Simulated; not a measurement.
# Geometry relaxation of Mg12HCO12F3 (part 1 of 4)

System: Mg12HCO12F3 (slab, 29 atoms in the cell).
Method: DFT PBE+D3(BJ), scalar-relativistic, plane waves, PAW, no spin polarisation.

The structure derives from an entry of the Crystallography Open Database. The input holds or restrains some coordinates. Forces given for the steps count only the free coordinates. It belongs to a series of runs on one base structure; here: 1 CHF3 a cell, upright, over a hollow Mg-Mg-Mg site. Figures and captions count atoms from 1; the log counts them from 0 in places.

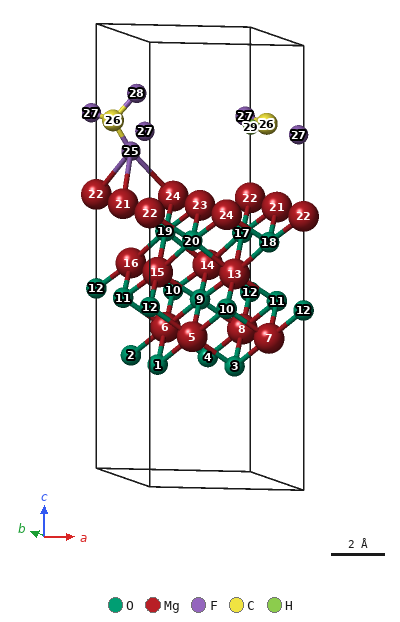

Fig. 1: The input geometry (ball-and-stick view of the cell of the calculation, with the vacuum cut short, seen slightly off an axis; atoms are numbered from 1 in the order of the input). An atom can appear more than once, as a periodic image.

### Summary

```tsv
quantity	value
outcome	converged under the restraints of the input
electrons treated	218
free energy	−32603.9208 eV
work function, top face	5.19 eV
work function, bottom face	10.07 eV
Fermi energy	−1.633 eV
gap on the k-point mesh	none (metallic)
final volume	806.93 Å³
work function (upper face)	5.19 eV
largest force (length of the vector) at the end, held atoms and coordinates included	2.738 eV/Å
hardware	4 threads of Arm Neoverse V2, 24 GiB of memory available, shared host
wall time	16 min (CPU time 62 min)
peak memory	2.4 GiB
```

### Notes

Notes on the run: the exchange-correlation potential is rough where the density is thin.

### Input
```yaml
crystal:
  lattice:
    - [5.9506164706, 0.0, 0.0]
    - [-2.9753082353, 5.1533850317, 0.0]
    - [0.0, 0.0, 26.3136225033]
  atoms:
    - { symbol: O, position: [0.1666666667, 0.3333333333, 0.3040250349] }
    - { symbol: O, position: [0.1666666667, 0.8333333333, 0.3040250349] }
    - { symbol: O, position: [0.6666666667, 0.3333333333, 0.3040250349] }
    - { symbol: O, position: [0.6666666667, 0.8333333333, 0.3040250349] }
    - { symbol: Mg, position: [0.3333333333, 0.1666666667, 0.350186087] }
    - { symbol: Mg, position: [0.3333333333, 0.6666666667, 0.350186087] }
    - { symbol: Mg, position: [0.8333333333, 0.1666666667, 0.350186087] }
    - { symbol: Mg, position: [0.8333333333, 0.6666666667, 0.350186087] }
    - { symbol: O, position: [0.5, 0.5, 0.3963471392] }
    - { symbol: O, position: [0.5, 0.0, 0.3963471392] }
    - { symbol: O, position: [0.0, 0.5, 0.3963471392] }
    - { symbol: O, position: [0.0, 0.0, 0.3963471392] }
    - { symbol: Mg, position: [0.6666666667, 0.3333333333, 0.4388983353] }
    - { symbol: Mg, position: [0.6666666667, 0.8333333333, 0.4388983353] }
    - { symbol: Mg, position: [0.1666666667, 0.3333333333, 0.4388983353] }
    - { symbol: Mg, position: [0.1666666667, 0.8333333333, 0.4388983353] }
    - { symbol: O, position: [0.8333333333, 0.6666666667, 0.4905644097] }
    - { symbol: O, position: [0.8333333333, 0.1666666667, 0.4905644097] }
    - { symbol: O, position: [0.3333333333, 0.6666666667, 0.4905644097] }
    - { symbol: O, position: [0.3333333333, 0.1666666667, 0.4905644097] }
    - { symbol: Mg, position: [0.0, 0.5, 0.5336936241] }
    - { symbol: Mg, position: [0.0, 0.0, 0.5336936241] }
    - { symbol: Mg, position: [0.5, 0.5, 0.5336936241] }
    - { symbol: Mg, position: [0.5, 0.0, 0.5336936241] }
    - { symbol: F, position: [0.1666666667, 0.8333333333, 0.602099257] }
    - { symbol: C, position: [0.0355698149, 0.7912725139, 0.6475852025] }
    - { symbol: F, position: [-0.041586364, 0.9735398628, 0.6534224832] }
    - { symbol: F, position: [0.1973243431, 0.8126959799, 0.6872376677] }
    - { symbol: H, position: [-0.1376342518, 0.5939616573, 0.6475852025] }
basis:
  ecutwfc: 420
kpoints:
  mp_grid: { grid: [3, 3, 1] }
hamiltonian:
  xc: pbe
  dispersion: d3bj
scf:
  occupations: { method: gaussian, width: 0.05 }
output:
  forces: true
  eigenvalues: true
  write_density: true
  write_potential: true
  elf: true
  volumetric_format: npy
relax:
  adjacent_minimum: "off"
  f_tol: 0.04
  max_steps: 100
  constraints: [{ sites: [0, 1, 2, 3, 4, 5, 6, 7, 8, 9, 10, 11] }]
efield:
  axis: 3
  dipole_correction: true
  ramp_width: 0.04
```

Launch command:
```bash
dft run input.yaml --threads 4 --pin off --max-ram 10240MiB --backend cpu --events-out ev --progress --plain --runs-dir out
```

### Output
```
Engine: dft, aarch64-unknown-linux-gnu
Pseudopotentials: kind: paw
Pseudopotential: O, paw, valence charge 6, recommended cutoff 420 eV (normal), O.paw
Pseudopotential: Mg, paw, valence charge 10, recommended cutoff 420 eV (normal), Mg.paw
Pseudopotential: F, paw, valence charge 7, recommended cutoff 420 eV (normal), F.paw
Pseudopotential: C, paw, valence charge 4, recommended cutoff 420 eV (normal), C.paw
Pseudopotential: H, paw, valence charge 1, recommended cutoff 420 eV (normal), H.paw
Functional definition: PBE
  parameter kappa = 0.804
  parameter beta = 0.06672455060314922
  exchange = pbe_x(kappa = kappa, mu = beta*pi^2/3)
  correlation = pbe_c(beta = beta)
Crystal: 29 atoms, lattice volume = 806.929 Å³
Basis set: ecut = 420 eV, 15723 PW (Γ), exchange–correlation on 80×80×360 points (8 copies of the dense FFT grid, shifted against one another)
Bands: 138, of which v1, the nominal top of the filled ones, is band 109 counted from 1 (108 counted from 0)
Symmetry: 1 space group operations
Space group: P1 (ITA 1), of the structure as read, at distance tolerance 9.3e-5 Å
k-points: 5 of 9 (time reversal used)
Non-local potential: O, projectors of the file, l = 0: 2, l = 1: 2, l = 2: 1
Non-local potential: Mg, projectors of the file, l = 0: 3, l = 1: 2, l = 2: 1
Non-local potential: F, projectors of the file, l = 0: 2, l = 1: 2, l = 2: 1
Non-local potential: C, projectors of the file, l = 0: 2, l = 1: 2, l = 2: 1
Non-local potential: H, projectors of the file, l = 0: 2, l = 1: 1
PAW form: soft (Blöchl's): semilocal exchange-correlation on the pseudo side does not see the compensation charge
PAW one-centre angular grid: O, 110 points (default); XC on 64 Gauss nodes
PAW one-centre angular grid: Mg, 110 points (default); XC on 64 Gauss nodes
PAW one-centre angular grid: F, 110 points (default); XC on 64 Gauss nodes
PAW one-centre angular grid: C, 110 points (default); XC on 64 Gauss nodes
PAW one-centre angular grid: H, 110 points (default); XC on 64 Gauss nodes
Initial density: superposition of atomic densities (neutral atoms: chi_scale 0, normalization atom), corrected by the library's trained network
Initial wavefunctions: pseudopotential atomic-orbital guess
Functional: x = pbe(κ = 0.804, μ = 0.2195149727645171), c = pbe(β = 0.06672455060314922)
SCF iter   1: F=—  HF=-32604.652157 eV  |F-HF|=—  |Δ(HF+E_count)|=         —  Δρ=2.08e-2  dr2=4.52e1  ethr=1.77e-3  p=0.639 e·Å  D=1.43e-1 V/Å  ΔV_dip=-3.77 eV  dr2_dipole=1.92e1  V_vac-E_F(+/−)=5.81/9.58 eV  ⟨swp⟩=9.4  Hψ=3578  notcnv=0  defer=79
efield: sawtooth ramp at fractional position 0.9756 (placed from the atoms, in the widest stretch of the axis that holds none; the zero of the levels goes with the place), width 0.0400; the density the first Hamiltonian is built on has a dipole p = 0.639 e·Å; the dipole correction subtracts the counter field D = 1.43e-1 V/Å, which shifts the + side's vacuum level by -3.77 eV against the − side's; the planar-averaged density in the ramp window peaks in size at 1.4e-5 e/Å³
preconditioner: auto → LDOS  [insulator: Δε(μ)=0.258 eV  Ē_g=13.332 eV  σ=0.050 eV  W_gap=0.83  n_scr=138 (ndim 8)  ℏωp=14.1 eV  f_vac=0.594  D(μ)=9.42/eV (n_scr^D=54)  ε∞_Penn≈2.1  β→1.0]
SCF iter   2: F=—  HF=-32865.362344 eV  |F-HF|=—  |Δ(HF+E_count)|=    2.61e2  Δρ=2.80e-1  dr2=1.43e4  ethr=1.77e-3  p=3.865 e·Å  D=8.67e-1 V/Å  ΔV_dip=-22.81 eV  dr2_dipole=1.28e4  V_vac-E_F(+/−)=-4.92/17.89 eV  ⟨swp⟩=12.4  Hψ=2530  notcnv=0  defer=109  recentre
SCF iter   3: F=—  HF=-32603.944234 eV  |F-HF|=—  |Δ(HF+E_count)|=    2.61e2  Δρ=1.21e-2  dr2=1.98e1  ethr=1.77e-3  p=0.689 e·Å  D=1.54e-1 V/Å  ΔV_dip=-4.06 eV  dr2_dipole=8.93e0  V_vac-E_F(+/−)=5.58/9.65 eV  ⟨swp⟩=4.6  Hψ=2019  notcnv=0  defer=114
SCF iter   4: F=—  HF=-32603.492394 eV  |F-HF|=—  |Δ(HF+E_count)|=   4.52e-1  Δρ=7.73e-3  dr2=9.51e0  ethr=1.77e-3  p=0.624 e·Å  D=1.40e-1 V/Å  ΔV_dip=-3.68 eV  dr2_dipole=4.96e0  V_vac-E_F(+/−)=6.02/9.71 eV  ⟨swp⟩=2.0  Hψ=800  notcnv=0  defer=118
SCF iter   5: F=—  HF=-32603.812843 eV  |F-HF|=—  |Δ(HF+E_count)|=   3.20e-1  Δρ=1.58e-2  dr2=1.30e1  ethr=1.77e-3  p=0.602 e·Å  D=1.35e-1 V/Å  ΔV_dip=-3.55 eV  dr2_dipole=2.88e0  V_vac-E_F(+/−)=6.28/9.84 eV  ⟨swp⟩=1.8  Hψ=658  notcnv=0  defer=118
SCF iter   6: F=—  HF=-32603.404842 eV  |F-HF|=—  |Δ(HF+E_count)|=   4.08e-1  Δρ=7.04e-3  dr2=1.85e0  ethr=1.77e-3  p=0.587 e·Å  D=1.32e-1 V/Å  ΔV_dip=-3.46 eV  dr2_dipole=9.75e-2  V_vac-E_F(+/−)=6.45/9.92 eV  ⟨swp⟩=1.4  Hψ=754  notcnv=0  defer=118
SCF iter   7: F=—  HF=-32603.502967 eV  |F-HF|=—  |Δ(HF+E_count)|=   9.81e-2  Δρ=9.55e-3  dr2=9.60e0  ethr=8.47e-4  p=0.568 e·Å  D=1.27e-1 V/Å  ΔV_dip=-3.35 eV  dr2_dipole=5.10e0  V_vac-E_F(+/−)=6.59/9.95 eV  ⟨swp⟩=2.0  Hψ=825  notcnv=0  defer=118  recentre
SCF iter   8: F=—  HF=-32603.445639 eV  |F-HF|=—  |Δ(HF+E_count)|=   5.73e-2  Δρ=9.63e-3  dr2=5.55e0  ethr=8.47e-4  p=0.583 e·Å  D=1.31e-1 V/Å  ΔV_dip=-3.44 eV  dr2_dipole=9.73e-1  V_vac-E_F(+/−)=6.59/10.04 eV  ⟨swp⟩=1.4  Hψ=752  notcnv=0  defer=118
SCF iter   9: F=—  HF=-32603.345873 eV  |F-HF|=—  |Δ(HF+E_count)|=   9.98e-2  Δρ=5.71e-3  dr2=1.85e0  ethr=8.47e-4  p=0.608 e·Å  D=1.36e-1 V/Å  ΔV_dip=-3.59 eV  dr2_dipole=1.51e-1  V_vac-E_F(+/−)=6.46/10.06 eV  ⟨swp⟩=1.6  Hψ=670  notcnv=0  defer=118
SCF iter  10: F=—  HF=-32603.306697 eV  |F-HF|=—  |Δ(HF+E_count)|=   3.92e-2  Δρ=3.03e-3  dr2=1.13e0  ethr=8.47e-4  p=0.650 e·Å  D=1.46e-1 V/Å  ΔV_dip=-3.84 eV  dr2_dipole=8.70e-1  V_vac-E_F(+/−)=6.20/10.05 eV  ⟨swp⟩=1.6  Hψ=575  notcnv=0  defer=118
SCF iter  11: F=—  HF=-32603.274770 eV  |F-HF|=—  |Δ(HF+E_count)|=   3.19e-2  Δρ=5.52e-3  dr2=2.00e0  ethr=5.19e-4  p=0.744 e·Å  D=1.67e-1 V/Å  ΔV_dip=-4.39 eV  dr2_dipole=2.99e-1  V_vac-E_F(+/−)=5.70/10.10 eV  ⟨swp⟩=2.8  Hψ=933  notcnv=0  defer=116
SCF iter  12: F=—  HF=-32603.200811 eV  |F-HF|=—  |Δ(HF+E_count)|=   7.40e-2  Δρ=1.13e-3  dr2=5.46e-2  ethr=5.19e-4  p=0.919 e·Å  D=2.06e-1 V/Å  ΔV_dip=-5.43 eV  dr2_dipole=3.18e-2  V_vac-E_F(+/−)=4.66/10.09 eV  ⟨swp⟩=3.0  Hψ=791  notcnv=0  defer=116
SCF iter  13: F=—  HF=-32603.187781 eV  |F-HF|=—  |Δ(HF+E_count)|=   1.30e-2  Δρ=3.65e-3  dr2=1.03e0  ethr=2.50e-5  p=1.037 e·Å  D=2.32e-1 V/Å  ΔV_dip=-6.12 eV  dr2_dipole=4.90e-1  V_vac-E_F(+/−)=3.94/10.06 eV  ⟨swp⟩=2.8  Hψ=1056  notcnv=0  defer=119
SCF iter  14: F=—  HF=-32603.178692 eV  |F-HF|=—  |Δ(HF+E_count)|=   9.09e-3  Δρ=1.55e-3  dr2=1.78e-1  ethr=2.50e-5  p=1.096 e·Å  D=2.46e-1 V/Å  ΔV_dip=-6.47 eV  dr2_dipole=8.83e-2  V_vac-E_F(+/−)=3.60/10.07 eV  ⟨swp⟩=2.0  Hψ=672  notcnv=0  defer=119
SCF iter  15: F=—  HF=-32603.177332 eV  |F-HF|=—  |Δ(HF+E_count)|=   1.36e-3  Δρ=1.34e-3  dr2=1.46e-1  ethr=2.50e-5  p=1.135 e·Å  D=2.55e-1 V/Å  ΔV_dip=-6.70 eV  dr2_dipole=6.20e-2  V_vac-E_F(+/−)=3.36/10.06 eV  ⟨swp⟩=2.0  Hψ=629  notcnv=0  defer=119
SCF iter  16: F=—  HF=-32603.176603 eV  |F-HF|=—  |Δ(HF+E_count)|=   7.29e-4  Δρ=5.33e-4  dr2=2.31e-2  ethr=2.50e-5  p=1.151 e·Å  D=2.58e-1 V/Å  ΔV_dip=-6.79 eV  dr2_dipole=9.27e-3  V_vac-E_F(+/−)=3.28/10.07 eV  ⟨swp⟩=1.6  Hψ=758  notcnv=0  defer=119
SCF iter  17: F=—  HF=-32603.176841 eV  |F-HF|=—  |Δ(HF+E_count)|=   2.38e-4  Δρ=1.73e-4  dr2=3.22e-4  ethr=1.06e-5  p=1.154 e·Å  D=2.59e-1 V/Å  ΔV_dip=-6.81 eV  dr2_dipole=9.75e-6  V_vac-E_F(+/−)=3.27/10.07 eV  ⟨swp⟩=1.6  Hψ=678  notcnv=0  defer=119
SCF iter  18: F=—  HF=-32603.176883 eV  |F-HF|=—  |Δ(HF+E_count)|=   4.20e-5  Δρ=8.66e-5  dr2=1.13e-4  ethr=1.48e-7  p=1.153 e·Å  D=2.59e-1 V/Å  ΔV_dip=-6.80 eV  dr2_dipole=2.28e-5  V_vac-E_F(+/−)=3.27/10.07 eV  ⟨swp⟩=2.4  Hψ=848  notcnv=0  defer=119
SCF iter  19: F=-32603.176941 eV  HF=-32603.176940 eV  |F-HF|=1.03e-6  |Δ(HF+E_count)|=   5.67e-5  Δρ=5.83e-5  dr2=1.83e-5  ethr=1.83e-8  p=1.154 e·Å  D=2.59e-1 V/Å  ΔV_dip=-6.81 eV  dr2_dipole=4.98e-8  V_vac-E_F(+/−)=3.27/10.07 eV  ⟨swp⟩=29.2  Hψ=8659  notcnv=0
SCF 1 converged in 19 iterations: F = -32603.176941 eV  dr2 = 1.83e-5
  greatest PAW one-centre occupation: 1.000 electrons in one spin orbital (limit 2), on the Mg atom at site 15 (counted from 0), in its partial waves of l = 0
relax step   1: F+E_penalty+E_count = -32603.17694117 eV  Δ(F+E_penalty+E_count) = +0.000e0 eV  max|allowed force component| = 2.615e0 eV/Å  Δτ_max = 0.0000 Å  (19 SCF iters, dr2 threshold 4.00e-5 eV, accepted)
Initial density: handed on by an earlier stage of this run
Initial wavefunctions: those handed on with the density
iter 1 solved again at ethr=1.23e-3 eV; its pass at ethr=3.10e-3 eV (dr2=2.68e0 eV) is discarded
SCF iter   1: F=—  HF=-32603.581155 eV  |F-HF|=—  |Δ(HF+E_count)|=         —  Δρ=1.53e-2  dr2=2.69e0  ethr=1.23e-3  p=1.154 e·Å  D=2.59e-1 V/Å  ΔV_dip=-6.81 eV  dr2_dipole=8.74e-1  V_vac-E_F(+/−)=3.29/10.10 eV  ⟨swp⟩=1.0  Hψ=2436  notcnv=0  defer=84
efield: sawtooth ramp at fractional position 0.9756 (handed on by an earlier solve), width 0.0400; the density the first Hamiltonian is built on has a dipole p = 1.154 e·Å; the dipole correction subtracts the counter field D = 2.59e-1 V/Å, which shifts the + side's vacuum level by -6.81 eV against the − side's; the planar-averaged density in the ramp window peaks in size at 4.8e-6 e/Å³
preconditioner: auto → LDOS  [insulator: Δε(μ)=0.106 eV  Ē_g=12.733 eV  σ=0.050 eV  W_gap=0.62  n_scr=138 (ndim 8)  ℏωp=14.1 eV  f_vac=0.590  D(μ)=23.04/eV (n_scr^D=162)  ε∞_Penn≈2.2  β→1.0]
SCF iter   2: F=—  HF=-32603.583606 eV  |F-HF|=—  |Δ(HF+E_count)|=   2.45e-3  Δρ=8.11e-3  dr2=2.55e0  ethr=1.23e-3  p=1.146 e·Å  D=2.57e-1 V/Å  ΔV_dip=-6.76 eV  dr2_dipole=8.82e-1  V_vac-E_F(+/−)=3.28/10.04 eV  ⟨swp⟩=2.4  Hψ=902  notcnv=0  defer=84
SCF iter   3: F=—  HF=-32603.530140 eV  |F-HF|=—  |Δ(HF+E_count)|=   5.35e-2  Δρ=1.44e-3  dr2=2.06e-2  ethr=1.17e-3  p=1.156 e·Å  D=2.59e-1 V/Å  ΔV_dip=-6.82 eV  dr2_dipole=4.59e-3  V_vac-E_F(+/−)=3.26/10.08 eV  ⟨swp⟩=2.6  Hψ=989  notcnv=0  defer=120
SCF iter   4: F=—  HF=-32603.530073 eV  |F-HF|=—  |Δ(HF+E_count)|=   6.75e-5  Δρ=7.66e-4  dr2=4.95e-3  ethr=9.46e-6  p=1.154 e·Å  D=2.59e-1 V/Å  ΔV_dip=-6.81 eV  dr2_dipole=1.30e-4  V_vac-E_F(+/−)=3.26/10.07 eV  ⟨swp⟩=3.0  Hψ=1107  notcnv=0  defer=121
SCF iter   5: F=—  HF=-32603.529642 eV  |F-HF|=—  |Δ(HF+E_count)|=   4.30e-4  Δρ=2.72e-4  dr2=1.85e-3  ethr=2.27e-6  p=1.154 e·Å  D=2.59e-1 V/Å  ΔV_dip=-6.81 eV  dr2_dipole=4.07e-5  V_vac-E_F(+/−)=3.27/10.07 eV  ⟨swp⟩=3.0  Hψ=892  notcnv=0  defer=121
SCF iter   6: F=—  HF=-32603.529658 eV  |F-HF|=—  |Δ(HF+E_count)|=   1.53e-5  Δρ=2.17e-4  dr2=9.78e-4  ethr=8.48e-7  p=1.152 e·Å  D=2.58e-1 V/Å  ΔV_dip=-6.80 eV  dr2_dipole=4.85e-6  V_vac-E_F(+/−)=3.27/10.07 eV  ⟨swp⟩=2.0  Hψ=817  notcnv=0  defer=121
SCF iter   7: F=—  HF=-32603.529571 eV  |F-HF|=—  |Δ(HF+E_count)|=   8.69e-5  Δρ=1.50e-4  dr2=3.59e-4  ethr=4.49e-7  p=1.150 e·Å  D=2.58e-1 V/Å  ΔV_dip=-6.78 eV  dr2_dipole=2.83e-5  V_vac-E_F(+/−)=3.29/10.07 eV  ⟨swp⟩=2.6  Hψ=803  notcnv=0  defer=121
SCF iter   8: F=—  HF=-32603.529548 eV  |F-HF|=—  |Δ(HF+E_count)|=   2.25e-5  Δρ=9.53e-5  dr2=1.37e-4  ethr=1.65e-7  p=1.149 e·Å  D=2.58e-1 V/Å  ΔV_dip=-6.78 eV  dr2_dipole=9.20e-6  V_vac-E_F(+/−)=3.29/10.07 eV  ⟨swp⟩=2.6  Hψ=931  notcnv=0  defer=121
SCF iter   9: F=-32603.529563 eV  HF=-32603.529564 eV  |F-HF|=1.30e-6  |Δ(HF+E_count)|=   1.56e-5  Δρ=6.16e-5  dr2=4.30e-5  ethr=4.59e-8  p=1.149 e·Å  D=2.58e-1 V/Å  ΔV_dip=-6.78 eV  dr2_dipole=1.34e-7  V_vac-E_F(+/−)=3.30/10.07 eV  ⟨swp⟩=26.0  Hψ=8045  notcnv=0
SCF 2 converged in 9 iterations: F = -32603.529563 eV  dr2 = 4.30e-5
[... from here on the iterations of each SCF are left out, up to the last one ...]
relax step   2: F+E_penalty+E_count = -32603.52956267 eV  Δ(F+E_penalty+E_count) = -3.526e-1 eV  max|allowed force component| = 1.295e0 eV/Å  Δτ_max = 0.1909 Å  (9 SCF iters, dr2 threshold 1.00e-4 eV, accepted)
[... from here on the SCF iterations and repeated set-up lines of each step are left out, up to the last step ...]
SCF 3 converged in 9 iterations: F = -32603.629773 eV  dr2 = 8.12e-5
relax step   3: F+E_penalty+E_count = -32603.62977291 eV  Δ(F+E_penalty+E_count) = -1.002e-1 eV  max|allowed force component| = 1.374e-1 eV/Å  Δτ_max = 0.1946 Å  (9 SCF iters, dr2 threshold 1.00e-4 eV, accepted)
SCF 4 converged in 18 iterations: F = -32603.660672 eV  dr2 = 5.96e-9
relax step   4: F+E_penalty+E_count = -32603.66067157 eV  Δ(F+E_penalty+E_count) = -3.090e-2 eV  max|allowed force component| = 2.955e-1 eV/Å  Δτ_max = 0.1914 Å  (18 SCF iters, accepted)
SCF 5 converged in 13 iterations: F = -32603.688334 eV  dr2 = 1.27e-6
relax step   5: F+E_penalty+E_count = -32603.68833357 eV  Δ(F+E_penalty+E_count) = -2.766e-2 eV  max|allowed force component| = 4.285e-1 eV/Å  Δτ_max = 0.1961 Å  (13 SCF iters, dr2 threshold 5.46e-6 eV, accepted)
SCF 6 converged in 9 iterations: F = -32603.720545 eV  dr2 = 9.07e-5
relax step   6: F+E_penalty+E_count = -32603.72054480 eV  Δ(F+E_penalty+E_count) = -3.221e-2 eV  max|allowed force component| = 5.636e-1 eV/Å  Δτ_max = 0.1947 Å  (9 SCF iters, dr2 threshold 1.00e-4 eV, accepted)
SCF 7 converged in 10 iterations: F = -32603.776680 eV  dr2 = 8.80e-5
relax step   7: F+E_penalty+E_count = -32603.77668024 eV  Δ(F+E_penalty+E_count) = -5.614e-2 eV  max|allowed force component| = 6.160e-1 eV/Å  Δτ_max = 0.1951 Å  (10 SCF iters, dr2 threshold 1.00e-4 eV, accepted)
SCF 8 converged in 9 iterations: F = -32603.829376 eV  dr2 = 3.07e-5
```
